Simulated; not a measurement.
## Run report: SrTiO$_{3}$, single-point calculation (part 1 of 2)

The run: single-point calculation of SrTiO$_{3}$ (Pm-3m, 35 atoms in the cell). Method and program: DFT PBE, scalar-relativistic, plane waves, PAW, no spin polarisation.

The structure derives from a Materials Project entry. It belongs to a series of runs on one base structure; here: the perfect crystal in a cell of 35 atoms.

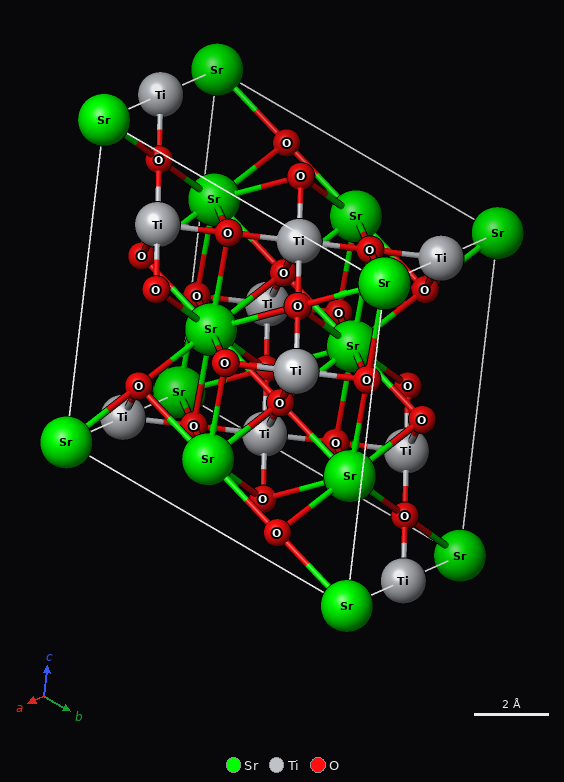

*The structure as given in the input (ball-and-stick view of the cell of the calculation, seen slightly off an axis). An atom can appear more than once, as a periodic image.*

Key numbers:

```csv
quantity,value
outcome,converged
space group (tolerance 0.01 Å),Pm-3m (221)
electrons treated,280
free energy,−54281.4119 eV
Fermi energy,10.552 eV
gap on the k-point mesh,1.90 eV
pressure,0.00 GPa
largest force (length of the vector),under 0.001 eV/Å
hardware,"8 threads of Arm Neoverse V2, 24 GiB of memory available, shared host"
wall time,6.3 s (CPU time 48 s)
peak memory,2.1 GiB
```

The input:
```yaml
crystal:
  lattice:
    - [-3.9364351278, 3.9364351278, -3.9364351278]
    - [7.8728702555, 3.9364351278, 0.0]
    - [0.0, -7.8728702555, -3.9364351278]
  atoms:
    - { symbol: Sr, position: [0.5714285714, 0.2857142857, 0.4285714286] }
    - { symbol: Sr, position: [0.8571428571, 0.4285714286, 0.1428571429] }
    - { symbol: Sr, position: [0.2857142857, 0.1428571429, 0.7142857143] }
    - { symbol: Sr, position: [0.1428571429, 0.5714285714, 0.8571428571] }
    - { symbol: Sr, position: [0.4285714286, 0.7142857143, 0.5714285714] }
    - { symbol: Sr, position: [0.7142857143, 0.8571428571, 0.2857142857] }
    - { symbol: Sr, position: [0.0, 0.0, 0.0] }
    - { symbol: Ti, position: [0.0714285714, 0.2857142857, 0.4285714286] }
    - { symbol: Ti, position: [0.3571428571, 0.4285714286, 0.1428571429] }
    - { symbol: Ti, position: [0.7857142857, 0.1428571429, 0.7142857143] }
    - { symbol: Ti, position: [0.6428571429, 0.5714285714, 0.8571428571] }
    - { symbol: Ti, position: [0.9285714286, 0.7142857143, 0.5714285714] }
    - { symbol: Ti, position: [0.2142857143, 0.8571428571, 0.2857142857] }
    - { symbol: Ti, position: [0.5, 0.0, 1.0] }
    - { symbol: O, position: [0.9285714286, 0.2142857143, 0.5714285714] }
    - { symbol: O, position: [0.2142857143, 0.3571428571, 0.2857142857] }
    - { symbol: O, position: [0.6428571429, 0.0714285714, 0.8571428571] }
    - { symbol: O, position: [0.5, 0.5, 1.0] }
    - { symbol: O, position: [0.7857142857, 0.6428571429, 0.7142857143] }
    - { symbol: O, position: [0.0714285714, 0.7857142857, 0.4285714286] }
    - { symbol: O, position: [0.3571428571, 0.9285714286, 0.1428571429] }
    - { symbol: O, position: [0.7857142857, 0.1428571429, 0.2142857143] }
    - { symbol: O, position: [0.0714285714, 0.2857142857, 0.9285714286] }
    - { symbol: O, position: [0.5, 0.0, 0.5] }
    - { symbol: O, position: [0.3571428571, 0.4285714286, 0.6428571429] }
    - { symbol: O, position: [0.6428571429, 0.5714285714, 0.3571428571] }
    - { symbol: O, position: [0.9285714286, 0.7142857143, 0.0714285714] }
    - { symbol: O, position: [0.2142857143, 0.8571428571, 0.7857142857] }
    - { symbol: O, position: [1.0, 0.5, 0.5] }
    - { symbol: O, position: [0.2857142857, 0.6428571429, 0.2142857143] }
    - { symbol: O, position: [0.7142857143, 0.3571428571, 0.7857142857] }
    - { symbol: O, position: [0.5714285714, 0.7857142857, 0.9285714286] }
    - { symbol: O, position: [0.8571428571, 0.9285714286, 0.6428571429] }
    - { symbol: O, position: [0.1428571429, 0.0714285714, 0.3571428571] }
    - { symbol: O, position: [0.4285714286, 0.2142857143, 0.0714285714] }
basis:
  ecutwfc: 420
  xc_grid: 2
kpoints:
  mp_grid: { grid: [3, 3, 3], shift: [0.0, 0.0, 0.0] }
hamiltonian:
  xc: pbe
scf:
  occupations: { method: gaussian, width: 0.02 }
output:
  forces: true
  stress: true
  eigenvalues: true
  write_density: true
  write_potential: true
  elf: true
  volumetric_format: npy
```

Command:
```bash
dft run input.yaml --threads 8 --pin off --max-ram 16384MiB --backend cpu --events-out ev --progress --plain --runs-dir out
```

Log:
```
Engine: dft, aarch64-unknown-linux-gnu
Pseudopotentials: kind: paw
Pseudopotential: Sr, paw, valence charge 10, recommended cutoff 420 eV (normal), Sr.paw
Pseudopotential: Ti, paw, valence charge 12, recommended cutoff 420 eV (normal), Ti.paw
Pseudopotential: O, paw, valence charge 6, recommended cutoff 420 eV (normal), O.paw
Functional definition: PBE
  parameter kappa = 0.804
  parameter beta = 0.06672455060314922
  exchange = pbe_x(kappa = kappa, mu = beta*pi^2/3)
  correlation = pbe_c(beta = beta)
Crystal: 35 atoms, lattice volume = 426.980 Å³
Basis set: ecut = 420 eV, 8365 PW (Γ), exchange–correlation on 96×120×120 points (8 copies of the dense FFT grid, shifted against one another)
Bands: 175, of which v1, the nominal top of the filled ones, is band 140 counted from 1 (139 counted from 0)
Symmetry: 42 space group operations
Space group: Pm-3m (ITA 221), of the structure as read, at distance tolerance 7.5e-5 Å
k-points: 6 of 27
Non-local potential: Sr, projectors of the file, l = 0: 3, l = 1: 2, l = 2: 2
Non-local potential: Ti, projectors of the file, l = 0: 3, l = 1: 2, l = 2: 3, l = 3: 1
Non-local potential: O, projectors of the file, l = 0: 2, l = 1: 2, l = 2: 1
PAW form: soft (Blöchl's): semilocal exchange-correlation on the pseudo side does not see the compensation charge
PAW one-centre angular grid: Sr, 110 points (default); XC on 64 Gauss nodes
PAW one-centre angular grid: Ti, 590 points (default); XC on 64 Gauss nodes
PAW one-centre angular grid: O, 110 points (default); XC on 64 Gauss nodes
Initial density: superposition of atomic densities (neutral atoms: chi_scale 0, normalization atom), corrected by the library's trained network
Initial wavefunctions: pseudopotential atomic-orbital guess
Functional: x = pbe(κ = 0.804, μ = 0.2195149727645171), c = pbe(β = 0.06672455060314922)
SCF iter   1: F=—  HF=-54281.407110 eV  |F-HF|=—  |Δ(HF+E_count)|=         —  Δρ=1.95e-3  dr2=8.97e-3  ethr=1.77e-3  ⟨swp⟩=6.8  Hψ=4639  notcnv=0  defer=16
preconditioner: auto → Resta (q_TF=auto, 2.543 Å⁻¹)  ε∞=5.7  [insulator: Δε(μ)=1.877 eV  Ē_g=11.997 eV  σ=0.020 eV  W_gap=1.00  n_scr=108 (ndim 8)  ℏωp=26.0 eV  f_vac=0.000  D(μ)=0.00/eV (n_scr^D=0)  ε∞_Penn≈5.7]
SCF iter   2: F=—  HF=-54281.411855 eV  |F-HF|=—  |Δ(HF+E_count)|=   4.74e-3  Δρ=9.18e-4  dr2=1.55e-3  ethr=3.20e-6  ⟨swp⟩=3.0  Hψ=2453  notcnv=0  defer=155
SCF iter   3: F=—  HF=-54281.412754 eV  |F-HF|=—  |Δ(HF+E_count)|=   8.99e-4  Δρ=1.31e-4  dr2=8.92e-5  ethr=5.54e-7  ⟨swp⟩=2.0  Hψ=1193  notcnv=0  defer=155
SCF iter   4: F=—  HF=-54281.411864 eV  |F-HF|=—  |Δ(HF+E_count)|=   8.91e-4  Δρ=4.29e-5  dr2=1.30e-5  ethr=3.19e-8  ⟨swp⟩=2.0  Hψ=1190  notcnv=0  defer=155
SCF iter   5: F=—  HF=-54281.411861 eV  |F-HF|=—  |Δ(HF+E_count)|=   2.01e-6  Δρ=1.32e-5  dr2=3.89e-7  ethr=4.66e-9  ⟨swp⟩=2.0  Hψ=1246  notcnv=0  defer=155
SCF iter   6: F=-54281.411861 eV  HF=-54281.411861 eV  |F-HF|=8.00e-9  |Δ(HF+E_count)|=   1.38e-7  Δρ=2.40e-6  dr2=2.81e-8  ethr=3.57e-11  ⟨swp⟩=18.0  Hψ=9515  notcnv=0
SCF 1 converged in 6 iterations: F = -54281.411861 eV  dr2 = 2.81e-8
  greatest PAW one-centre occupation: 0.999 electrons in one spin orbital (limit 2), on the Ti atom at site 13 (counted from 0), in its partial waves of l = 0
SCF converged after 6 iterations
Free energy (F): -54281.411861 eV
Harris-Foulkes:  -54281.411861 eV  (|F-HF|=8.00e-9)
Internal energy: -54281.411861 eV  (E = F + TS)
E sigma→0 (E₀):  -54281.411861 eV
Fermi energy:    10.552388 eV
--- Per-component energies (eV) ---
  E_band       = -1527.867019
  E_kinetic    = 7320.275249
  E_local      = -16902.333000  (includes V_loc(G=0)·N_el)
  E_nonlocal   = 2434.841593
  E_hartree    = 5908.576537
  E_xc         = -3471.660500
  E_vxc        = -4000.768632  (∫ρ·V_xc dr)
  E_paw        = -29493.671559  (= ΣΔE_a)
  E_vpaw       = -2197.085640  (= ΣTr[D̂ρ^β])
  E_aug_tail   = 0.052318  (compensation charges beyond the density's cutoff)
  E_ewald      = -20077.492499
  E_smearing   = -0.000000  (= −TS)
  E_closure    = -0.000000  (closes the sum)
  Σ components = -54281.411861   (vs F -54281.411861, Δ=0.00e0)
--- Forces (eV/Å), atoms counted from 1 ---
  atom   1  Sr     0.00000000    -0.00000000    -0.00000000
  atom   2  Sr    -0.00000000     0.00000000    -0.00000000
  atom   3  Sr    -0.00000000     0.00000000     0.00000000
  atom   4  Sr    -0.00000000    -0.00000000     0.00000000
  atom   5  Sr     0.00000000     0.00000000    -0.00000000
  atom   6  Sr     0.00000000     0.00000000     0.00000000
  atom   7  Sr     0.00000000     0.00000000    -0.00000000
  atom   8  Ti    -0.00000000     0.00000000     0.00000000
  atom   9  Ti    -0.00000000     0.00000000     0.00000000
  atom  10  Ti     0.00000000     0.00000000     0.00000000
  atom  11  Ti     0.00000000     0.00000000     0.00000000
  atom  12  Ti     0.00000000     0.00000000    -0.00000000
  atom  13  Ti     0.00000000    -0.00000000    -0.00000000
  atom  14  Ti     0.00000000    -0.00000000     0.00000000
  atom  15  O      0.00000000     0.00000000     0.00000000
  atom  16  O      0.00000000     0.00000000     0.00000000
  atom  17  O     -0.00000000     0.00000000     0.00000000
  atom  18  O      0.00000000     0.00000000     0.00000000
  atom  19  O     -0.00000000     0.00000000    -0.00000000
  atom  20  O      0.00000000    -0.00000000     0.00000000
  atom  21  O     -0.00000000     0.00000000     0.00000000
  atom  22  O      0.00000000     0.00000000     0.00000000
  atom  23  O     -0.00000000     0.00000000    -0.00000000
  atom  24  O      0.00000000     0.00000000     0.00000000
  atom  25  O      0.00000000    -0.00000000    -0.00000000
  atom  26  O      0.00000000    -0.00000000     0.00000000
  atom  27  O     -0.00000000     0.00000000     0.00000000
  atom  28  O      0.00000000     0.00000000    -0.00000000
  atom  29  O      0.00000000     0.00000000    -0.00000000
  atom  30  O      0.00000000    -0.00000000     0.00000000
  atom  31  O      0.00000000    -0.00000000    -0.00000000
  atom  32  O     -0.00000000     0.00000000     0.00000000
  atom  33  O      0.00000000     0.00000000     0.00000000
  atom  34  O      0.00000000     0.00000000    -0.00000000
  atom  35  O      0.00000000     0.00000000    -0.00000000
  max |Σ_I F_I| component: 2.17e-25 eV/Å
--- Stress (GPa, compression-positive) ---
        0.004886       0.000463      -0.000463
        0.000463       0.004886       0.000463
       -0.000463       0.000463       0.004886
  P = ⅓ Tr σ = 0.0049 GPa (0.049 kbar)
--- Band table (eV; the first three rows and the last of 6) ---
  k-point 0: bands = ["-46.8339", "-46.8319", "-46.8319", "-46.8319", "-46.8319", "-46.8319", "-46.8319", "-23.1778", "-23.1778", "-23.1778", "-23.1778", "-23.1778", "-23.1778", "-23.1298", "-23.1162", "-23.1162", "-23.1162", "-23.1162", "-23.1162", "-23.1162", "-23.0874", "-23.0874", "-23.0874", "-23.0874", "-23.0874", "-23.0874", "-23.0790", "-23.0790", "-23.0790", "-23.0530", "-23.0530", "-23.0530", "-23.0530", "-23.0530", "-23.0530", "-7.6715", "-7.3811", "-7.3811", "-7.3811", "-7.3811",
      "-7.3811", "-7.3811", "-6.7093", "-6.7093", "-6.7093", "-6.7093", "-6.7093", "-6.7093", "-6.7088", "-6.7088", "-6.5880", "-6.5880", "-6.5880", "-6.5880", "-6.5880", "-6.5880", "-5.1308", "-5.1308", "-5.1308", "-5.1308", "-5.1308", "-5.1308", "-5.1174", "-5.1174", "-5.1174", "-4.8548", "-4.8548", "-4.8548", "-4.8548", "-4.8548", "-4.8548", "-4.7546", "-4.7546", "-4.7546", "-4.7546", "-4.7546", "-4.7546", "5.4316", "5.4316", "5.4316",
      "5.4316", "5.4316", "5.4316", "5.7670", "5.7670", "5.7670", "5.7670", "5.7670", "5.7670", "6.1308", "6.1308", "6.1308", "6.1308", "6.1308", "6.1308", "6.6152", "6.6152", "6.6152", "6.6152", "6.6152", "6.6152", "6.7605", "6.7605", "6.7605", "6.7605", "6.7605", "6.7605", "6.8671", "6.8671", "6.8671", "7.5271", "7.5271", "7.5271", "7.5271", "7.5271", "7.5271", "8.4532", "8.4532", "8.4532", "8.4532",
      "8.4532", "8.4532", "8.5272", "8.5272", "8.5272", "8.5441", "8.5441", "8.5441", "8.5441", "8.5441", "8.5441", "9.1891", "9.1891", "9.1891", "9.1891", "9.1891", "9.1891", "9.3005", "9.3005", "9.3005", "11.5007", "11.5007", "11.5007", "12.8903", "12.8903", "12.8903", "12.8903", "12.8903", "12.8903", "13.3434", "13.3434", "13.3434", "13.3434", "13.3434", "13.3434", "13.4929", "13.4929", "13.4929", "13.4929", "13.4929",
      "13.4929", "13.8368", "13.8368", "15.0706", "15.0706", "15.2478", "15.2478", "15.2478", "15.2478", "15.2478", "15.2478", "15.6687", "16.9507", "16.9507", "16.9507"]
```
